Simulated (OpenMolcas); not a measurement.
**Multiconfigurational calculation, with input and output: Cu³⁺**

- system: Cu³⁺, among 6 point charges of −1 e at 1.94 Å, tetragonal octahedron (D4h), axial distortion 1.1, whose field is part of the energies.
- method: state-averaged SS-CASPT2, IPEA shift 0.25, imaginary shift 0.1 hartree, closed shells 3s 3p correlated, active space 8 electrons in the shell 3d, basis ANO-RCC-VDZP, DKH2 scalar Hamiltonian, spin-orbit coupling by RASSI with atomic mean-field integrals (OpenMolcas)

## Input
```
&GATEWAY
Coord
1

Cu 0.0 0.0 0.0
Basis=ANO-RCC-VDZP
Group=XYZ
NoMove
AngMom=0.0 0.0 0.0
AMFI
XField
3 Angstrom 0
1.940000 0.000000 0.000000 -1.000000
0.000000 1.940000 0.000000 -1.000000
0.000000 0.000000 2.134000 -1.000000
&SEWARD
&RASSCF
FileOrb=start.orb
Symmetry=1
Spin=3
nActEl=8 0 0
Inactive=3 6
Ras2=5 0
CIRoot=10 10 1
SDav=10
CIMx=300
Iter=120 100
PrWF=0.3
OrbListing=Nothing
MaxOrb=0
>>> COPY $Project.JobIph JOB001
&RASSCF
FileOrb=start.orb
Symmetry=1
Spin=1
nActEl=8 0 0
Inactive=3 6
Ras2=5 0
CIRoot=15 15 1
SDav=15
CIMx=300
Iter=120 100
PrWF=0.3
OrbListing=Nothing
MaxOrb=0
>>> COPY $Project.JobIph JOB002
&RASSI
NrOfJobIphs=2 10 15
1 2 3 4 5 6 7 8 9 10
1 2 3 4 5 6 7 8 9 10 11 12 13 14 15
IphNames
JOB001
JOB002
EJob
SpinOrbit
DIPRint=1.0
SOCoupling=1000.0
Subsets=2
Property=9
'ANGMOM' 1 'ANGMOM' 2 'ANGMOM' 3 'MLTPL  1' 1 'MLTPL  1' 2 'MLTPL  1' 3
'AMFI' 1 'AMFI' 2 'AMFI' 3
SOProperty=3
'ANGMOM' 1 'ANGMOM' 2 'ANGMOM' 3
>>> COPY JOB001 $Project.JobIph
&CASPT2
Multistate=10 1 2 3 4 5 6 7 8 9 10
NoMult
Frozen=2 3
IPEA=0.25
Imaginary=0.1
MaxIter=60
WThr=0.0 0.3 0.05
PrWF=0.5
NoMix
>>> COPY JOB002 $Project.JobIph
&CASPT2
Multistate=15 1 2 3 4 5 6 7 8 9 10 11 12 13 14 15
NoMult
Frozen=2 3
IPEA=0.25
Imaginary=0.1
MaxIter=60
WThr=0.0 0.3 0.05
PrWF=0.5
NoMix
```

The file start.orb holds starting orbitals from an earlier step. A driver script formed the levels outside the program, from RASSI's spin-orbit matrix and the CASPT2 energies (for multi-state variants, the effective Hamiltonian), averaged over the components of each term or state. The log and the time are those of the CASPT2 step.

Hardware: 1 CPU thread, shared host.

Command:
```bash
OMP_NUM_THREADS=1 MOLCAS_MEM=1689 MOLCAS_PROJECT=a pymolcas a.inp > a.log  # once for each step of the input, in one work folder
```

## The program's output (extracts)
```
--- CASPT2 ---
Orbital specifications:
      -----------------------

      Symmetry species                           1   2
                                                ag  au
      Frozen orbitals                            2   3
      Inactive orbitals                          1   3
      Active orbitals                            5   0
      Secondary orbitals                         7  13
      Deleted orbitals                           0   0
      Number of basis functions                 15  19
Type of calculation                        SS-CASPT2
      Fock operator                              state-specific
      IPEA shift                                 0.25
      Real shift                                 0.00
      Imaginary shift                            0.10
      The input orbitals will be transformed to quasi-canonical
Reference energy:       -1655.6813000091
      E2 (Non-variational):      -0.4151328498
      Shift correction:          -0.0000764522
      E2 (Variational):          -0.4152093020
      Total energy:           -1656.0965093111
      Residual norm:              0.0000000281
      Reference weight:           0.95064
      Contributions to the CASPT2 correlation energy
      Active & Virtual Only:         -0.2010288565
      One Inactive Excited:          -0.1650606802
      Two Inactive Excited:          -0.0490433131
Reference energy:       -1655.6756720963
      E2 (Non-variational):      -0.4148851744
      Shift correction:          -0.0000765225
      E2 (Variational):          -0.4149616969
      Total energy:           -1656.0906337932
      Residual norm:              0.0000000569
      Reference weight:           0.95063
      Contributions to the CASPT2 correlation energy
      Active & Virtual Only:         -0.2007952647
      One Inactive Excited:          -0.1650228070
      Two Inactive Excited:          -0.0490671027
::    CASPT2 Root  1     Total energy:  -1656.09650931
::    CASPT2 Root  2     Total energy:  -1656.09063379
::    CASPT2 Root  3     Total energy:  -1656.09063379
::    CASPT2 Root  4     Total energy:  -1656.08803229
::    CASPT2 Root  5     Total energy:  -1656.08657571
::    CASPT2 Root  6     Total energy:  -1656.08657571
::    CASPT2 Root  7     Total energy:  -1656.08570783
::    CASPT2 Root  8     Total energy:  -1656.00593967
::    CASPT2 Root  9     Total energy:  -1655.99972560
::    CASPT2 Root 10     Total energy:  -1655.99972566
--- CASPT2 ---
Orbital specifications:
      -----------------------

      Symmetry species                           1   2
                                                ag  au
      Frozen orbitals                            2   3
      Inactive orbitals                          1   3
      Active orbitals                            5   0
      Secondary orbitals                         7  13
      Deleted orbitals                           0   0
      Number of basis functions                 15  19
Type of calculation                        SS-CASPT2
      Fock operator                              state-specific
      IPEA shift                                 0.25
      Real shift                                 0.00
      Imaginary shift                            0.10
      The input orbitals will be transformed to quasi-canonical
Reference energy:       -1655.5946542022
      E2 (Non-variational):      -0.4319109535
      Shift correction:          -0.0000828253
      E2 (Variational):          -0.4319937788
      Total energy:           -1656.0266479810
      Residual norm:              0.0000000283
      Reference weight:           0.94758
      Contributions to the CASPT2 correlation energy
      Active & Virtual Only:         -0.2074716117
      One Inactive Excited:          -0.1673057923
      Two Inactive Excited:          -0.0571335495
Reference energy:       -1655.5923663462
      E2 (Non-variational):      -0.4313587317
      Shift correction:          -0.0000824605
      E2 (Variational):          -0.4314411921
      Total energy:           -1656.0238075383
      Residual norm:              0.0000000331
      Reference weight:           0.94771
      Contributions to the CASPT2 correlation energy
      Active & Virtual Only:         -0.2072289612
      One Inactive Excited:          -0.1670757283
      Two Inactive Excited:          -0.0570540422
::    CASPT2 Root  1     Total energy:  -1656.02664798
::    CASPT2 Root  2     Total energy:  -1656.02380754
::    CASPT2 Root  3     Total energy:  -1656.02209285
::    CASPT2 Root  4     Total energy:  -1656.02209285
::    CASPT2 Root  5     Total energy:  -1656.01881385
::    CASPT2 Root  6     Total energy:  -1655.97402115
::    CASPT2 Root  7     Total energy:  -1655.97400843
::    CASPT2 Root  8     Total energy:  -1655.97084119
::    CASPT2 Root  9     Total energy:  -1655.97084119
::    CASPT2 Root 10     Total energy:  -1655.96756200
::    CASPT2 Root 11     Total energy:  -1655.96622653
::    CASPT2 Root 12     Total energy:  -1655.96309196
::    CASPT2 Root 13     Total energy:  -1655.96309197
::    CASPT2 Root 14     Total energy:  -1655.96566196
::    CASPT2 Root 15     Total energy:  -1655.81339996
```

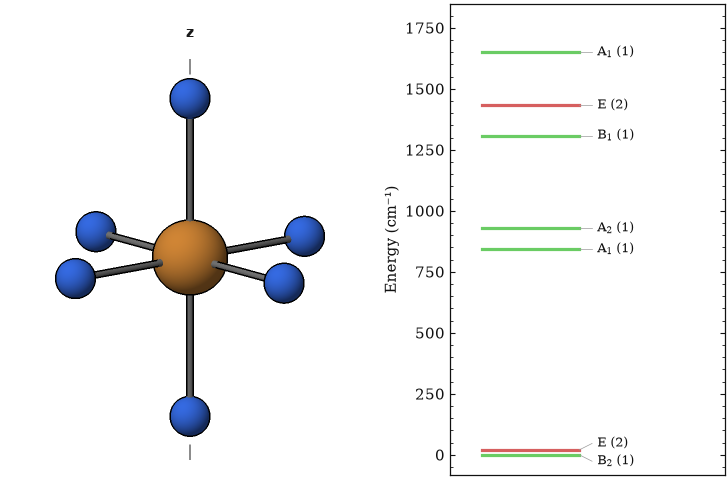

**Figure 1.** Cu³⁺ (3d⁸) among 6 point charges of −1 e at 1.94 Å, arranged as: tetragonal octahedron (D4h), axial distortion 1.1, with its levels. Labels give the representation in O, Td, D4 or D3 as the site allows (double group for half-integer spin) where it could be assigned and, in brackets, the degeneracy; spin-free states, where drawn, share the zero of the spin-orbit levels. The ground level is B₂, non-degenerate, 100 % from states of spin multiplicity 3. The next level lies at 19 cm⁻¹ (E).

## Summary

- outcome: converged
- energy of the lowest spin-free term: −1656.09651 hartree
- energy of the lowest spin-orbit level: −1656.10031 hartree
- CASPT2 correlation energy: −0.4152 hartree
- largest spread among components of a term: 0.0 cm⁻¹
- lowest reference weight: 0.943
- wall time: 1 s

## Notes

Limits: point charges lack covalency, field too small at true ligand charges.
